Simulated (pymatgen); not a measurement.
# K₂NiF₄ seen with X-rays and with neutrons

K₂NiF₄ (space group I4/mmm, No. 139), with a = 4.006 Å and c = 13.076 Å. The two patterns below are simulations from the same structure, for X-rays of 0.6199 Å and neutrons of 2.41 Å (without magnetic scattering). The axis Q = 4π sin θ/λ doesn’t depend on the wavelength, so lines of the same planes stand at the same place.

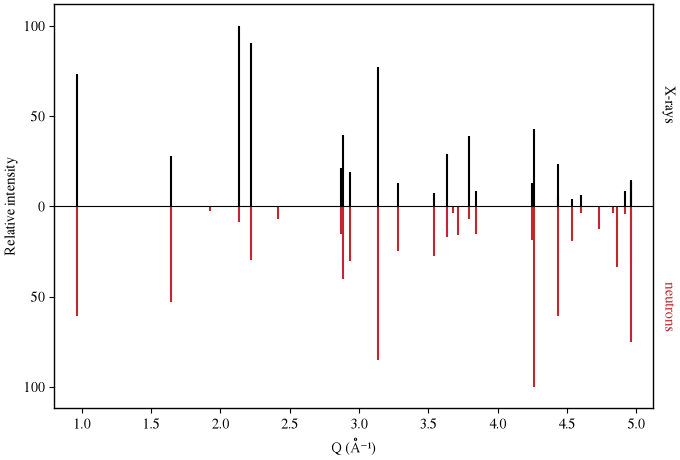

In the range that both cover, (103) (d = 2.950 Å) is the strongest line with X-rays and (206) (d = 1.475 Å) with neutrons. (208) goes from 13 % with X-rays to 75 % with neutrons. (103) goes from 100 % with X-rays to 8 % with neutrons. X-rays scatter from electrons, so Ni with 28 of them outweighs F with 9, and the atoms' scattering falls off towards high Q. Neutrons scatter from nuclei, without such a fall-off, and with scattering lengths that have nothing to do with the number of electrons: 10.3 fm for Ni, 3.7 fm for K and 5.7 fm for F. The X-ray pattern was computed with the atoms at rest, the neutron pattern with B factors of 0.5 to 0.6 Å². Both patterns are scaled to their strongest line in the range shown; lines under about 2 % are missing.

Run times and hardware (pymatgen, K2NiF4), all on 1 thread of Intel Xeon Platinum 8259CL at 2.50GHz (Skylake/Cascade Lake), shared host:

| run | wall time |
| --- | --- |
| X-ray powder pattern | 1.7 s |
| neutron powder pattern | 1.7 s |
